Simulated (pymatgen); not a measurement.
# NaP seen with X-rays and with neutrons

NaP (space group P2₁2₁2₁, No. 19); a = 5.643 Å, b = 6.038 Å and c = 10.142 Å. The two patterns below are simulations from the same structure, for Co Kα radiation (1.7903 Å) and neutrons of 2.0775 Å (without magnetic scattering). The axis Q = 4π sin θ/λ doesn’t depend on the wavelength, so lines of the same planes stand at the same place.

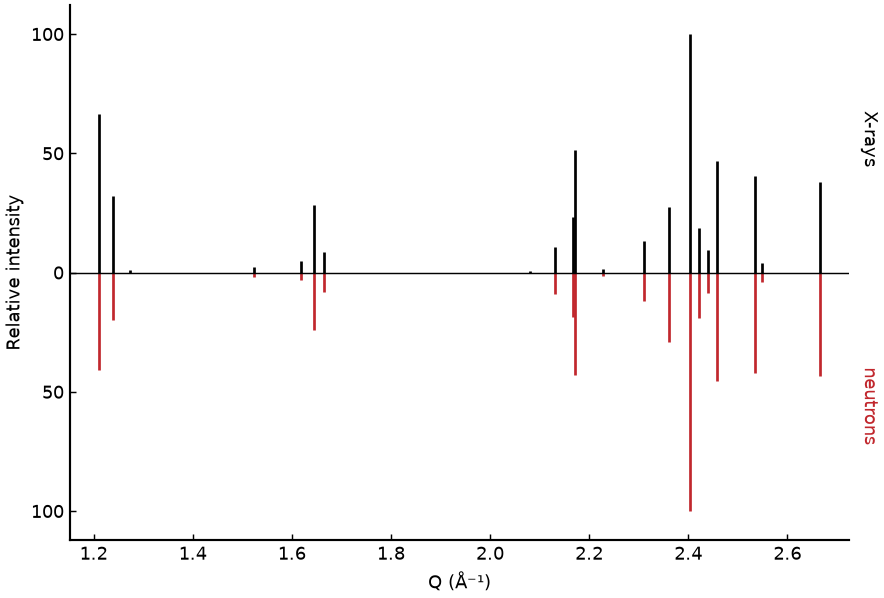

(113), at d = 2.614 Å, is the strongest line with both in the range shown. (011) goes from 67 % with X-rays to 41 % with neutrons. X-rays scatter from electrons, so P with 15 of them outweighs Na with 11, and the atoms' scattering falls off towards high Q. Neutrons scatter from nuclei, without such a fall-off, and with scattering lengths that have nothing to do with the number of electrons: 5.1 fm for P and 3.6 fm for Na. Both patterns are scaled to their strongest line in the range shown; lines under about 1 % are missing.

Measured cost of the runs behind these results (pymatgen, NaP), all on 1 thread of Arm Neoverse N1, shared host:

| run | wall time |
| --- | --- |
| X-ray powder pattern | 2.1 s |
| neutron powder pattern | 1.9 s |
